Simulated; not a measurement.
## Single-point calculation of LaIrSi3

The run: single-point calculation of LaIrSi3 (I4mm, 5 atoms in the cell). Method and program: DFT PBE, scalar-relativistic, plane waves, PAW, no spin polarisation.

The structure derives from an entry of the Crystallography Open Database. Figures and captions count atoms from 1; the log counts them from 0 in places.

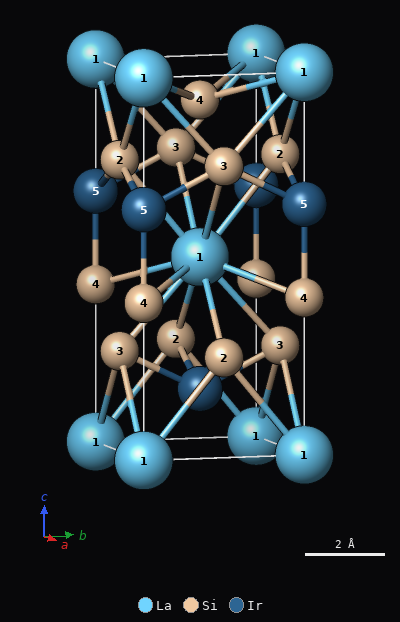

Figure 1. The structure (ball-and-stick view of the cell 2 times as large as that of the calculation, set on its symmetry axes, seen slightly off an axis; atoms are numbered from 1 in the order of the input). An atom can appear more than once, as a periodic image.

Summary

- outcome: converged
- space group (tolerance 0.01 Å): I4mm (107)
- electrons treated: 40
- free energy: −20097.0825 eV
- Fermi energy: 13.537 eV
- gap on the k-point mesh: none (metallic)
- pressure: 2.44 GPa
- largest force (length of the vector): 0.392 eV/Å
- hardware: 8 threads of Arm Neoverse V1, 24 GiB of memory available, shared host
- wall time: 3 s (CPU time 18 s)
- peak memory: 0.5 GiB

Spin–orbit coupling is left out, which matters for Ir.

Input
```yaml
crystal:
  lattice:
    - [-2.1389999139, 2.1389999139, 4.9149998022]
    - [2.1389999139, -2.1389999139, 4.9149998022]
    - [2.1389999139, 2.1389999139, -4.9149998022]
  atoms:
    - { symbol: La, position: [0.0, 0.0, 0.0] }
    - { symbol: Si, position: [0.7615, 0.2615, 0.5] }
    - { symbol: Si, position: [0.2615, 0.7615, 0.5] }
    - { symbol: Si, position: [0.4112, 0.4112, 0.0] }
    - { symbol: Ir, position: [0.6553, 0.6553, 0.0] }
basis:
  ecutwfc: 420
  ecutrho_ratio: 4
kpoints:
  mp_grid: { grid: [8, 8, 8] }
hamiltonian:
  xc: pbe
scf:
  occupations: { method: gaussian, width: 0.05 }
output:
  forces: true
  stress: true
  eigenvalues: true
```

Run as:
```bash
dft run input.yaml --threads 8 --pin off --max-ram 12288MiB --backend cpu --events-out ev --progress --plain --runs-dir out
```

What the program printed
```
Engine: dft, aarch64-unknown-linux-gnu
Pseudopotentials: kind: paw
Pseudopotential: La, paw, valence charge 11, recommended cutoff 420 eV (normal), La.paw
Pseudopotential: Si, paw, valence charge 4, recommended cutoff 420 eV (normal), Si.paw
Pseudopotential: Ir, paw, valence charge 17, recommended cutoff 420 eV (normal), Ir.paw
Functional definition: PBE
  parameter kappa = 0.804
  parameter beta = 0.06672455060314922
  exchange = pbe_x(kappa = kappa, mu = beta*pi^2/3)
  correlation = pbe_c(beta = beta)
Crystal: 5 atoms, lattice volume = 89.951 Å³
Basis set: ecut = 420 eV, 1753 PW (Γ), exchange–correlation on 80×80×80 points (8 copies of the dense FFT grid, shifted against one another)
Bands: 25, of which v1, the nominal top of the filled ones, is band 20 counted from 1 (19 counted from 0)
Symmetry: 8 space group operations
Space group: I4mm (ITA 107), of the structure as read, at distance tolerance 4.5e-5 Å
k-points: 59 of 512 (time reversal used)
Non-local potential: La, projectors of the file, l = 0: 3, l = 1: 2, l = 2: 2, l = 3: 3
Non-local potential: Si, projectors of the file, l = 0: 2, l = 1: 2, l = 2: 2
Non-local potential: Ir, projectors of the file, l = 0: 3, l = 1: 2, l = 2: 2, l = 3: 1
PAW form: soft (Blöchl's): semilocal exchange-correlation on the pseudo side does not see the compensation charge
PAW one-centre angular grid: La, 590 points (default); XC on 64 Gauss nodes
PAW one-centre angular grid: Si, 110 points (default); XC on 64 Gauss nodes
PAW one-centre angular grid: Ir, 590 points (default); XC on 64 Gauss nodes
Initial density: superposition of atomic densities (neutral atoms: chi_scale 0, normalization atom), corrected by the library's trained network
Initial wavefunctions: pseudopotential atomic-orbital guess
Functional: x = pbe(κ = 0.804, μ = 0.2195149727645171), c = pbe(β = 0.06672455060314922)
SCF iter   1: F=—  HF=-20097.081759 eV  |F-HF|=—  |Δ(HF+E_count)|=         —  Δρ=3.57e-3  dr2=9.70e-3  ethr=1.77e-3  ⟨swp⟩=5.9  Hψ=6918  notcnv=0
preconditioner: auto → Kerker (q_TF=auto, 2.384 Å⁻¹)  [metal: Δε(μ)=0.037 eV  Ē_g=8.566 eV  σ=0.050 eV  W_gap=0.40  n_scr=14 (ndim 8)  ℏωp=21.4 eV  f_vac=0.000  D(μ)=2.27/eV (n_scr^D=14)]
SCF iter   2: F=—  HF=-20097.082392 eV  |F-HF|=—  |Δ(HF+E_count)|=   6.33e-4  Δρ=2.04e-3  dr2=3.49e-3  ethr=2.42e-5  ⟨swp⟩=2.3  Hψ=2800  notcnv=0  defer=2
SCF iter   3: F=—  HF=-20097.082657 eV  |F-HF|=—  |Δ(HF+E_count)|=   2.66e-4  Δρ=9.31e-4  dr2=1.30e-3  ethr=8.74e-6  ⟨swp⟩=2.0  Hψ=2068  notcnv=0  defer=5
SCF iter   4: F=—  HF=-20097.082460 eV  |F-HF|=—  |Δ(HF+E_count)|=   1.97e-4  Δρ=1.90e-4  dr2=4.11e-5  ethr=3.25e-6  ⟨swp⟩=2.0  Hψ=1945  notcnv=0  defer=4
SCF iter   5: F=—  HF=-20097.082470 eV  |F-HF|=—  |Δ(HF+E_count)|=   1.03e-5  Δρ=6.30e-5  dr2=4.65e-6  ethr=1.03e-7  ⟨swp⟩=2.0  Hψ=2301  notcnv=0  defer=5
SCF iter   6: F=—  HF=-20097.082470 eV  |F-HF|=—  |Δ(HF+E_count)|=   1.86e-7  Δρ=2.35e-5  dr2=7.26e-7  ethr=1.16e-8  ⟨swp⟩=2.5  Hψ=2461  notcnv=0  defer=4
SCF iter   7: F=-20097.082470 eV  HF=-20097.082470 eV  |F-HF|=3.90e-9  |Δ(HF+E_count)|=   8.48e-8  Δρ=3.23e-6  dr2=1.32e-8  ethr=2.50e-10  ⟨swp⟩=7.7  Hψ=7309  notcnv=0
SCF 1 converged in 7 iterations: F = -20097.082470 eV  dr2 = 1.32e-8
  greatest PAW one-centre occupation: 1.000 electrons in one spin orbital (limit 2), on the Ir atom at site 4 (counted from 0), in its partial waves of l = 0
SCF converged after 7 iterations
Free energy (F): -20097.082470 eV
Harris-Foulkes:  -20097.082470 eV  (|F-HF|=3.90e-9)
Internal energy: -20097.079464 eV  (E = F + TS)
E sigma→0 (E₀):  -20097.080967 eV
Entropy (-TS):   -0.003006 eV (-0.601 meV/atom)
Fermi energy:    13.537294 eV
--- Per-component energies (eV) ---
  E_band       = -206.684007
  E_kinetic    = 943.035220
  E_local      = -2497.393409  (includes V_loc(G=0)·N_el)
  E_nonlocal   = 244.546039
  E_hartree    = 1000.329792
  E_xc         = -577.566371
  E_vxc        = -594.250298  (∫ρ·V_xc dr)
  E_paw        = -16178.234257  (= ΣΔE_a)
  E_vpaw       = -303.280372  (= ΣTr[D̂ρ^β])
  E_aug_tail   = 0.000094  (compensation charges beyond the density's cutoff)
  E_ewald      = -3031.796573
  E_smearing   = -0.003006  (= −TS)
  E_closure    = -0.000000  (closes the sum)
  Σ components = -20097.082470   (vs F -20097.082470, Δ=0.00e0)
--- Forces (eV/Å), atoms counted from 1 ---
  atom   1  La     0.00000000    -0.00000000    -0.11502088
  atom   2  Si     0.00000000    -0.00000000     0.22500191
  atom   3  Si    -0.00000000     0.00000000     0.22500191
  atom   4  Si    -0.00000000     0.00000000     0.05681394
  atom   5  Ir    -0.00000000    -0.00000000    -0.39186071
  max |Σ_I F_I| component: 6.38e-5 eV/Å
--- Stress (GPa, compression-positive) ---
        2.551235       0.000000      -0.000000
        0.000000       2.551235      -0.000000
       -0.000000      -0.000000       2.217521
  P = ⅓ Tr σ = 2.4400 GPa (24.400 kbar)
--- Band table (eV; the first three rows and the last of 59) ---
  k-point 0: bands = ["-78.6349", "-35.5841", "-35.5841", "-35.5457", "-18.7727", "-2.7633", "-2.5006", "-2.5006", "1.6898", "6.7536", "6.8104", "8.3122", "8.3122", "9.3798", "10.2465", "10.3693", "10.8368", "11.8866", "11.8866", "13.6514", "13.6514", "14.7516", "15.4254", "15.7092", "15.7966"]
  k-point 1: bands = ["-78.6349", "-35.5844", "-35.5844", "-35.5456", "-18.7675", "-2.7510", "-2.5768", "-2.5444", "2.0046", "6.3210", "6.7581", "8.0019", "8.4927", "9.7597", "10.2062", "10.6889", "10.7672", "12.0494", "12.0784", "12.5240", "13.3819", "14.9275", "15.5965", "15.7581", "15.7777"]
  k-point 2: bands = ["-78.6349", "-35.5852", "-35.5852", "-35.5454", "-18.7552", "-2.7482", "-2.6866", "-2.6476", "2.7932", "5.6263", "6.4856", "7.9181", "8.9391", "9.3770", "9.8067", "10.5388", "11.2462", "11.4962", "11.9839", "12.4239", "14.0282", "15.3662", "15.6481", "15.7630", "15.8131"]
  k-point 58: bands = ["-78.6349", "-35.5841", "-35.5841", "-35.5458", "-18.7700", "-2.9677", "-2.5066", "-2.5066", "2.7539", "5.2420", "6.4788", "8.7212", "8.7212", "8.8248", "10.4477", "11.0676", "11.0676", "11.3275", "13.1593", "14.1996", "14.1996", "15.0118", "15.0434", "15.5341", "15.8983"]
```

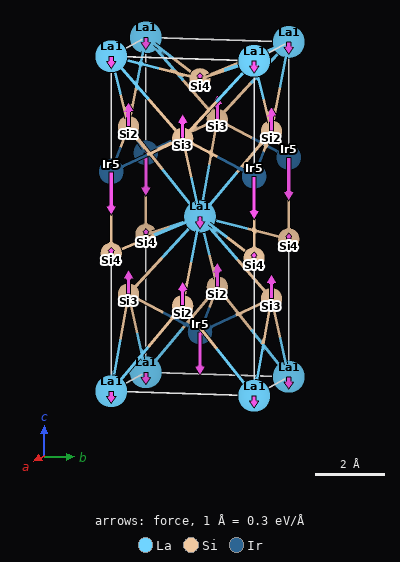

Figure 2. Forces on the atoms as pink arrows (ball-and-stick view of the cell 2 times as large as that of the calculation, set on its symmetry axes, seen slightly off an axis; atoms are numbered from 1 in the order of the input). The largest act on Ir5 (0.39 eV/Å); Si2, Si3 (0.23 eV/Å). The geometry is not a stationary point of this energy.

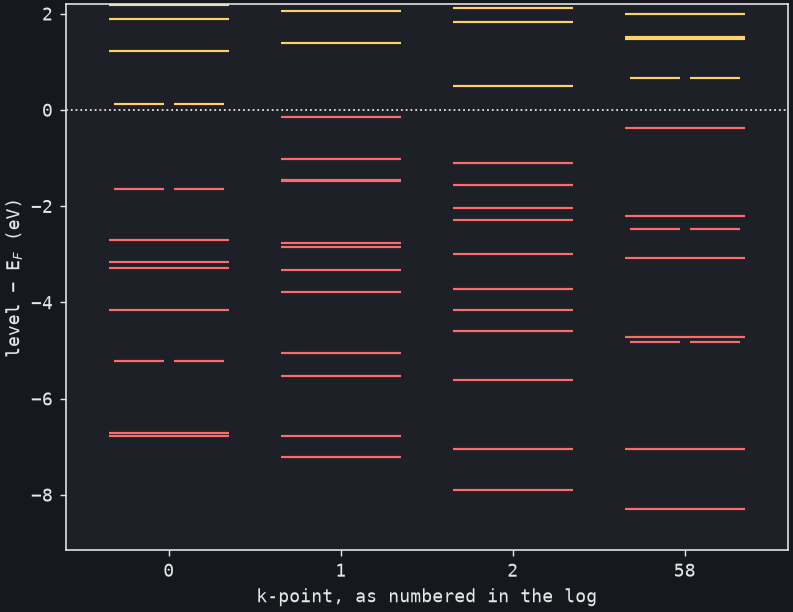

Figure 3. Kohn–Sham levels near the Fermi level (dotted) at the few k-points that the log prints; levels within 0.02 eV of each other stand side by side. The system is metallic on the full mesh.
